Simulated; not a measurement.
**Run report: C, single-point calculation**

The run: single-point calculation of C (slab, 8 atoms in the cell). Method and program: DFT, PBEsol, plane waves, PAW, no spin polarisation.

The structure derives from an entry of the Crystallography Open Database. Figures and captions count atoms from 1; the log counts them from 0 in places.

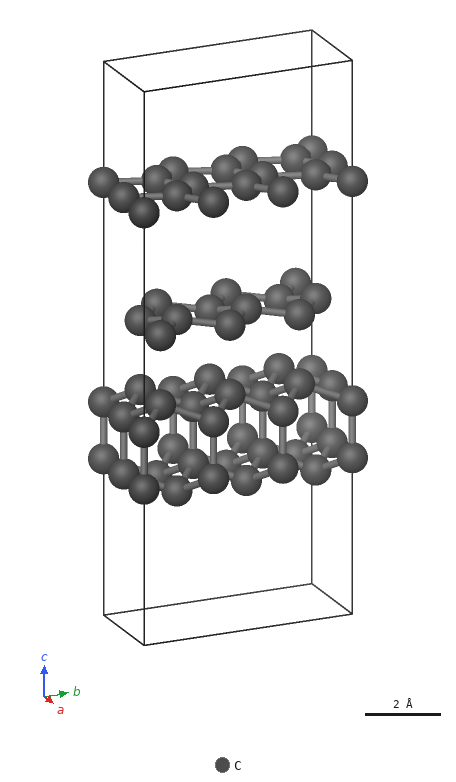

**Figure 1.** The structure as given in the input (ball-and-stick view of the 2 × 3 repeat of the cell, with the vacuum cut short, seen slightly off an axis). An atom can appear more than once, as a periodic image. Near neighbours in the periodic cell (some may lie outside the picture): C has 3 C at 1.45 to 1.54 Å; C has 4 C at 1.54 Å.

## Input
```yaml
crystal:
  lattice:
    - [2.5129226041, 0.0, 0.0]
    - [-1.2564613021, 2.1762548129, 0.0]
    - [0.0, 0.0, 23.6683263218]
  atoms:
    - { symbol: C, position: [0.3333333333, 0.6666666667, 0.3591297451] }
    - { symbol: C, position: [0.0, 0.0, 0.380802092] }
    - { symbol: C, position: [0.0, 0.0, 0.4458191327] }
    - { symbol: C, position: [0.6666666667, 0.3333333333, 0.4674914796] }
    - { symbol: C, position: [0.6666666667, 0.3333333333, 0.5466176653] }
    - { symbol: C, position: [0.3333333333, 0.6666666667, 0.5553821985] }
    - { symbol: C, position: [0.3333333333, 0.6666666667, 0.6969821925] }
    - { symbol: C, position: [0.0, 0.0, 0.6970745186] }
  symmetry: { detect: false }
kpoints:
  mp_grid: { grid: [12, 12, 1] }
hamiltonian:
  xc: pbesol
scf:
  occupations: { method: gaussian, width: 0.05 }
output:
  forces: true
  eigenvalues: true
efield:
  axis: 3
  dipole_correction: true
  ramp_width: 0.04
accuracy: high
```

Hardware: 2 threads of Intel Xeon @ 2.50GHz (Skylake/Cascade Lake), 16 GiB of memory available, shared host.

Run as:
```bash
dft run input.yaml --threads 2 --pin off --max-ram 5120MiB --backend cpu --events-out ev --progress --plain --runs-dir out
```

## Log
```
Engine: dft, x86_64-unknown-linux-gnu
Pseudopotentials: kind: paw
Pseudopotential: C, paw, valence charge 4, recommended cutoff 420 eV (normal), C.paw
Functional definition: PBEsol
  exchange = pbesol_x
  correlation = pbesol_c
Crystal: 8 atoms, lattice volume = 129.436 Å³
Basis set: ecut = 420 eV, 2569 PW (Γ), exchange–correlation on 40×40×360 points (8 copies of the dense FFT grid, shifted against one another)
Bands: 24, of which v1, the nominal top of the filled ones, is band 16 counted from 1 (15 counted from 0)
Symmetry: 1 space group operations
k-points: 74 of 144 (time reversal used)
Non-local potential: C, projectors of the file, l = 0: 2, l = 1: 2, l = 2: 1
PAW form: soft (Blöchl's): semilocal exchange-correlation on the pseudo side does not see the compensation charge
PAW frozen core: C, regenerated for the run's functional, and the local potential with it (the file was generated under x = pbe(κ = 0.804, μ = 0.2195149727645171), c = pbe(β = 0.06672455060314922))
PAW one-centre angular grid: C, 110 points (default); XC on 64 Gauss nodes
Initial density: superposition of atomic densities (neutral atoms: chi_scale 0, normalization atom), corrected by the library's trained network
Initial wavefunctions: pseudopotential atomic-orbital guess
Functional: x = pbesol(κ = 0.804, μ = 0.12345679012345678), c = pbesol(β = 0.046)
SCF iter   1: F=—  HF=-1969.368643 eV  |F-HF|=—  |Δ(HF+E_count)|=         —  Δρ=2.56e-2  dr2=8.82e0  ethr=1.77e-3  p=0.064 e·Å  D=8.98e-2 V/Å  ΔV_dip=-2.13 eV  dr2_dipole=2.91e0  V_vac-E_F(+/−)=4.68/6.81 eV  ⟨swp⟩=8.4  Hψ=11368  notcnv=0  defer=84
efield: sawtooth ramp at fractional position 0.0081 (placed from the atoms, in the widest stretch of the axis that holds none; the zero of the levels goes with the place), width 0.0400; the density the first Hamiltonian is built on has a dipole p = 0.064 e·Å; the dipole correction subtracts the counter field D = 8.98e-2 V/Å, which shifts the + side's vacuum level by -2.13 eV against the − side's; the planar-averaged density in the ramp window peaks in size at 7.2e-5 e/Å³
preconditioner: auto → LDOS  [insulator: Δε(μ)=0.262 eV  Ē_g=14.959 eV  σ=0.050 eV  W_gap=0.57  n_scr=16 (ndim 8)  ℏωp=18.5 eV  f_vac=0.519  D(μ)=1.11/eV (n_scr^D=8)  ε∞_Penn≈2.5  β→1.0]
SCF iter   2: F=—  HF=-1970.000583 eV  |F-HF|=—  |Δ(HF+E_count)|=   6.32e-1  Δρ=4.48e-2  dr2=2.79e1  ethr=1.77e-3  p=0.012 e·Å  D=1.69e-2 V/Å  ΔV_dip=-0.40 eV  dr2_dipole=9.18e0  V_vac-E_F(+/−)=4.65/5.06 eV  ⟨swp⟩=3.9  Hψ=3793  notcnv=0  defer=234  recentre
preconditioner: auto → none  [insulator: Δε(μ)=0.352 eV  Ē_g=14.963 eV  σ=0.050 eV  W_gap=1.00  n_scr=16 (ndim 8)  ℏωp=18.5 eV  f_vac=0.520  D(μ)=0.00/eV (n_scr^D=0)  ε∞_Penn≈2.5  β→0.5]
SCF iter   3: F=—  HF=-1969.274471 eV  |F-HF|=—  |Δ(HF+E_count)|=   7.26e-1  Δρ=2.31e-2  dr2=7.20e0  ethr=1.77e-3  p=0.064 e·Å  D=8.89e-2 V/Å  ΔV_dip=-2.10 eV  dr2_dipole=2.28e0  V_vac-E_F(+/−)=4.62/6.72 eV  ⟨swp⟩=3.1  Hψ=3243  notcnv=0  defer=206
SCF iter   4: F=—  HF=-1969.165889 eV  |F-HF|=—  |Δ(HF+E_count)|=   1.09e-1  Δρ=1.17e-2  dr2=1.63e0  ethr=1.77e-3  p=0.051 e·Å  D=7.15e-2 V/Å  ΔV_dip=-1.69 eV  dr2_dipole=5.55e-1  V_vac-E_F(+/−)=4.56/6.25 eV  ⟨swp⟩=1.9  Hψ=2483  notcnv=0  defer=210
SCF iter   5: F=—  HF=-1969.230355 eV  |F-HF|=—  |Δ(HF+E_count)|=   6.45e-2  Δρ=1.74e-2  dr2=4.65e0  ethr=1.77e-3  p=0.078 e·Å  D=1.09e-1 V/Å  ΔV_dip=-2.57 eV  dr2_dipole=1.84e0  V_vac-E_F(+/−)=3.95/6.53 eV  ⟨swp⟩=2.0  Hψ=1822  notcnv=0  defer=198  recentre
SCF iter   6: F=—  HF=-1969.151769 eV  |F-HF|=—  |Δ(HF+E_count)|=   7.86e-2  Δρ=3.53e-3  dr2=2.13e-1  ethr=1.77e-3  p=0.059 e·Å  D=8.19e-2 V/Å  ΔV_dip=-1.94 eV  dr2_dipole=1.11e-1  V_vac-E_F(+/−)=4.39/6.33 eV  ⟨swp⟩=1.1  Hψ=2334  notcnv=0  defer=189
SCF iter   7: F=—  HF=-1969.154326 eV  |F-HF|=—  |Δ(HF+E_count)|=   2.56e-3  Δρ=4.29e-3  dr2=2.36e-1  ethr=6.65e-4  p=0.047 e·Å  D=6.53e-2 V/Å  ΔV_dip=-1.55 eV  dr2_dipole=1.22e-1  V_vac-E_F(+/−)=4.74/6.29 eV  ⟨swp⟩=1.6  Hψ=1692  notcnv=0  defer=207
SCF iter   8: F=—  HF=-1969.153007 eV  |F-HF|=—  |Δ(HF+E_count)|=   1.32e-3  Δρ=4.53e-3  dr2=3.03e-1  ethr=6.65e-4  p=0.048 e·Å  D=6.70e-2 V/Å  ΔV_dip=-1.59 eV  dr2_dipole=1.47e-1  V_vac-E_F(+/−)=4.65/6.24 eV  ⟨swp⟩=1.3  Hψ=2318  notcnv=0  defer=195
SCF iter   9: F=—  HF=-1969.149447 eV  |F-HF|=—  |Δ(HF+E_count)|=   3.56e-3  Δρ=9.63e-4  dr2=1.50e-2  ethr=6.65e-4  p=0.054 e·Å  D=7.51e-2 V/Å  ΔV_dip=-1.78 eV  dr2_dipole=8.73e-3  V_vac-E_F(+/−)=4.47/6.25 eV  ⟨swp⟩=1.3  Hψ=1614  notcnv=0  defer=195
SCF iter  10: F=—  HF=-1969.149955 eV  |F-HF|=—  |Δ(HF+E_count)|=   5.08e-4  Δρ=1.69e-3  dr2=5.72e-2  ethr=4.69e-5  p=0.054 e·Å  D=7.59e-2 V/Å  ΔV_dip=-1.80 eV  dr2_dipole=3.09e-2  V_vac-E_F(+/−)=4.46/6.25 eV  ⟨swp⟩=1.4  Hψ=2523  notcnv=0  defer=196
SCF iter  11: F=—  HF=-1969.149253 eV  |F-HF|=—  |Δ(HF+E_count)|=   7.02e-4  Δρ=4.89e-4  dr2=7.48e-4  ethr=4.69e-5  p=0.052 e·Å  D=7.27e-2 V/Å  ΔV_dip=-1.72 eV  dr2_dipole=3.34e-7  V_vac-E_F(+/−)=4.51/6.24 eV  ⟨swp⟩=1.1  Hψ=1559  notcnv=0  defer=196
SCF iter  12: F=—  HF=-1969.149287 eV  |F-HF|=—  |Δ(HF+E_count)|=   3.46e-5  Δρ=6.48e-4  dr2=4.01e-3  ethr=2.34e-6  p=0.052 e·Å  D=7.29e-2 V/Å  ΔV_dip=-1.72 eV  dr2_dipole=1.59e-3  V_vac-E_F(+/−)=4.51/6.23 eV  ⟨swp⟩=1.7  Hψ=1897  notcnv=0  defer=196
SCF iter  13: F=—  HF=-1969.149388 eV  |F-HF|=—  |Δ(HF+E_count)|=   1.01e-4  Δρ=3.47e-4  dr2=1.66e-3  ethr=2.34e-6  p=0.052 e·Å  D=7.29e-2 V/Å  ΔV_dip=-1.73 eV  dr2_dipole=9.64e-4  V_vac-E_F(+/−)=4.51/6.23 eV  ⟨swp⟩=1.4  Hψ=1609  notcnv=0  defer=196
SCF iter  14: F=—  HF=-1969.149450 eV  |F-HF|=—  |Δ(HF+E_count)|=   6.17e-5  Δρ=3.33e-4  dr2=1.81e-3  ethr=2.34e-6  p=0.052 e·Å  D=7.30e-2 V/Å  ΔV_dip=-1.73 eV  dr2_dipole=9.03e-4  V_vac-E_F(+/−)=4.50/6.23 eV  ⟨swp⟩=1.5  Hψ=1640  notcnv=0  defer=196
SCF iter  15: F=—  HF=-1969.149450 eV  |F-HF|=—  |Δ(HF+E_count)|=   3.46e-8  Δρ=8.42e-5  dr2=1.10e-4  ethr=2.34e-6  p=0.053 e·Å  D=7.35e-2 V/Å  ΔV_dip=-1.74 eV  dr2_dipole=6.53e-5  V_vac-E_F(+/−)=4.50/6.24 eV  ⟨swp⟩=1.1  Hψ=1556  notcnv=0  defer=196
SCF iter  16: F=—  HF=-1969.149451 eV  |F-HF|=—  |Δ(HF+E_count)|=   1.43e-6  Δρ=6.49e-5  dr2=5.83e-5  ethr=3.43e-7  p=0.052 e·Å  D=7.31e-2 V/Å  ΔV_dip=-1.73 eV  dr2_dipole=3.07e-5  V_vac-E_F(+/−)=4.50/6.23 eV  ⟨swp⟩=1.5  Hψ=1742  notcnv=0  defer=196
SCF iter  17: F=—  HF=-1969.149461 eV  |F-HF|=—  |Δ(HF+E_count)|=   9.52e-6  Δρ=3.94e-5  dr2=3.02e-5  ethr=1.82e-7  p=0.052 e·Å  D=7.32e-2 V/Å  ΔV_dip=-1.73 eV  dr2_dipole=1.77e-5  V_vac-E_F(+/−)=4.50/6.23 eV  ⟨swp⟩=1.1  Hψ=1695  notcnv=0  defer=199
SCF iter  18: F=—  HF=-1969.149463 eV  |F-HF|=—  |Δ(HF+E_count)|=   1.59e-6  Δρ=8.01e-6  dr2=3.69e-7  ethr=9.43e-8  p=0.052 e·Å  D=7.32e-2 V/Å  ΔV_dip=-1.73 eV  dr2_dipole=2.08e-7  V_vac-E_F(+/−)=4.50/6.23 eV  ⟨swp⟩=1.1  Hψ=1576  notcnv=0  defer=199
SCF iter  19: F=-1969.149464 eV  HF=-1969.149464 eV  |F-HF|=3.11e-7  |Δ(HF+E_count)|=   1.07e-6  Δρ=2.85e-6  dr2=6.18e-9  ethr=3.13e-10  p=0.052 e·Å  D=7.32e-2 V/Å  ΔV_dip=-1.73 eV  dr2_dipole=1.48e-9  V_vac-E_F(+/−)=4.50/6.23 eV  ⟨swp⟩=15.6  Hψ=11300  notcnv=0
SCF 1 converged in 19 iterations: F = -1969.149464 eV  dr2 = 6.18e-9
  greatest PAW one-centre occupation: 0.659 electrons in one spin orbital (limit 2), on the C atom at site 6 (counted from 0), in its partial waves of l = 0
```

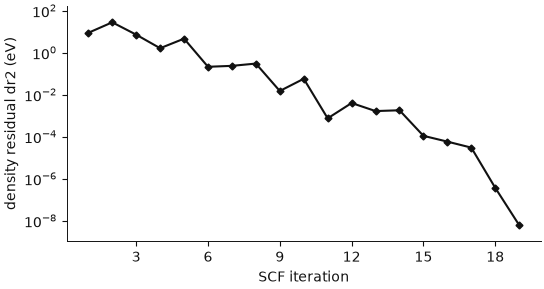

**Figure 2.** Convergence of the self-consistent field: density residual dr2 against the SCF iteration. The residual falls unevenly and jumps up by a factor of two or more 4 times on the way down.

```
SCF converged after 19 iterations
Free energy (F): -1969.149464 eV
Harris-Foulkes:  -1969.149464 eV  (|F-HF|=3.11e-7)
Internal energy: -1969.145822 eV  (E = F + TS)
E sigma→0 (E₀):  -1969.147643 eV
Entropy (-TS):   -0.003642 eV (-0.455 meV/atom)
Fermi energy:    1.295116 eV
Dipole field:    D = 0.073283 V/Å  (p = 0.052420 e·Å, saw-weighted, corrected)
Work function:   Φ+ = 4.5011 eV   Φ− = 6.2356 eV
Levels:          The Fermi level and band energies are counted from a zero that moves with the ramp; work functions are not
--- Per-component energies (eV) ---
  E_band       = -243.082664
  E_kinetic    = 716.952096
  E_local      = -23244.166641  (includes V_loc(G=0)·N_el)
  E_nonlocal   = 215.171066
  E_hartree    = 11296.632682
  E_xc         = -379.725317
  E_vxc        = -472.124208  (∫ρ·V_xc dr)
  E_paw        = -761.493049  (= ΣΔE_a)
  E_vpaw       = -52.708275  (= ΣTr[D̂ρ^β])
  E_aug_tail   = 0.000061  (compensation charges beyond the density's cutoff)
  E_efield     = 0.001921  (sawtooth field / dipole correction)
  E_vefield    = 0.527778  (∫n·V_field dr)
  E_ewald      = 10187.312555
  E_core_change = 0.168804  (= ΣΔE_core)
  E_smearing   = -0.003642  (= −TS)
  E_closure    = -0.000000  (closes the sum)
  Σ components = -1969.149464   (vs F -1969.149464, Δ=0.00e0)
--- Forces (eV/Å), atoms counted from 1 ---
  atom   1  C     -0.00000004    -0.00000007     3.51210142
  atom   2  C      0.00000002     0.00000022    -5.49150972
  atom   3  C     -0.00000009    -0.00000023     4.39349681
  atom   4  C      0.00000010     0.00000020    -2.41745130
  atom   5  C     -0.00000009     0.00000041     0.00186442
  atom   6  C      0.00000000    -0.00000034     0.00025368
  atom   7  C      0.00000016     0.00000089    -0.00041753
  atom   8  C     -0.00000016    -0.00000097     0.00169268
  max |Σ_I F_I| component: 3.05e-5 eV/Å
--- Band table (eV; the first three rows and the last of 74) ---
  k-point 0: bands = ["-19.8465", "-18.3298", "-17.7308", "-15.9080", "-9.7690", "-6.3019", "-5.6106", "-1.9464", "-1.9464", "-1.7268", "-1.7268", "-1.1304", "-1.1304", "-0.3846", "0.6031", "0.6031", "3.2566", "5.2405", "6.6375", "7.3488", "7.7328", "7.7328", "7.8170", "8.7742"]
  k-point 1: bands = ["-19.6758", "-18.1659", "-17.5723", "-15.7496", "-9.6100", "-6.1333", "-5.4495", "-2.6792", "-2.3644", "-2.2940", "-2.0480", "-1.9273", "-1.4634", "-0.4593", "0.1205", "0.3230", "3.2115", "5.4479", "6.8518", "7.4159", "7.8160", "8.0853", "8.1352", "8.7391"]
  k-point 2: bands = ["-19.1654", "-17.6763", "-17.0983", "-15.2764", "-9.1485", "-5.6575", "-4.9790", "-4.4880", "-3.9639", "-3.7396", "-3.0920", "-2.8030", "-2.2335", "-1.9109", "-0.3686", "0.2603", "2.9173", "6.0672", "7.2706", "7.5293", "8.1252", "8.5872", "8.8088", "9.1456"]
  k-point 73: bands = ["-14.4403", "-13.7611", "-12.7165", "-12.4868", "-12.1023", "-11.5857", "-10.4110", "-9.8868", "-5.4603", "-5.2982", "-4.9538", "-4.3853", "-3.7046", "-2.4257", "-1.0077", "0.8170", "1.5431", "2.9098", "5.1295", "6.3752", "8.0699", "8.2145", "8.5594", "9.7465"]
```

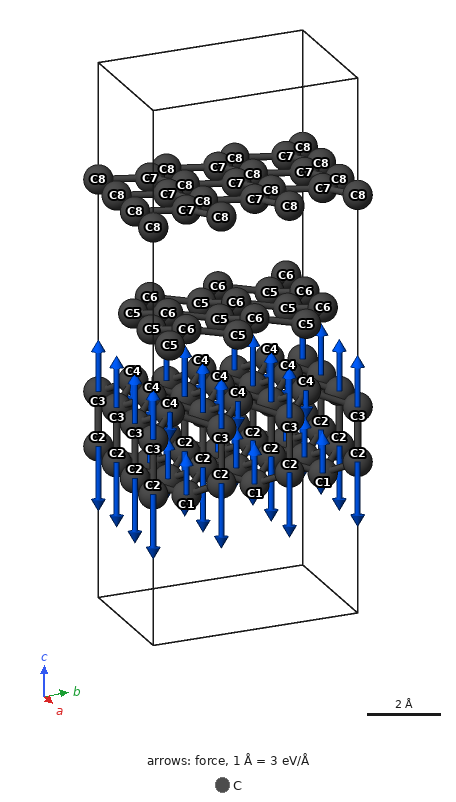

**Figure 3.** Forces on the atoms as blue arrows (ball-and-stick view of the 3 × 3 repeat of the cell, with the vacuum cut short, seen slightly off an axis; atoms are numbered from 1 in the order of the input); the smallest are left out. The largest act on C2 (5.49 eV/Å); C3 (4.39 eV/Å); C1 (3.51 eV/Å); C4 (2.42 eV/Å). The geometry is not a stationary point of this energy.

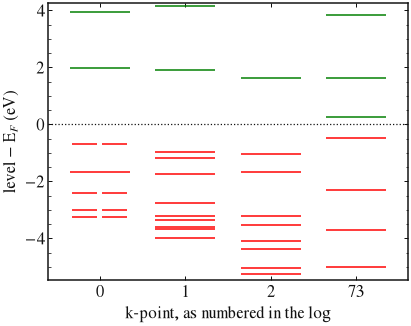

**Figure 4.** Kohn–Sham levels near the Fermi level (dotted) at the few k-points that the log prints; levels within 0.02 eV of each other stand side by side. The system is metallic on the full mesh.

## Results in brief

| quantity | value |
| --- | --- |
| outcome | converged |
| electrons treated | 32 |
| free energy | −1969.1495 eV |
| Fermi energy | 1.295 eV |
| gap on the k-point mesh | none (metallic) |
| largest force (length of the vector) | 5.492 eV/Å |
| wall time | 13 s (CPU time 26 s) |
| peak memory | 0.52 GiB |

## Notes

Settings chosen away from the usual ones: accuracy set to high; crystal.symmetry set to {"detect": false}; basis.ecutwfc removed.
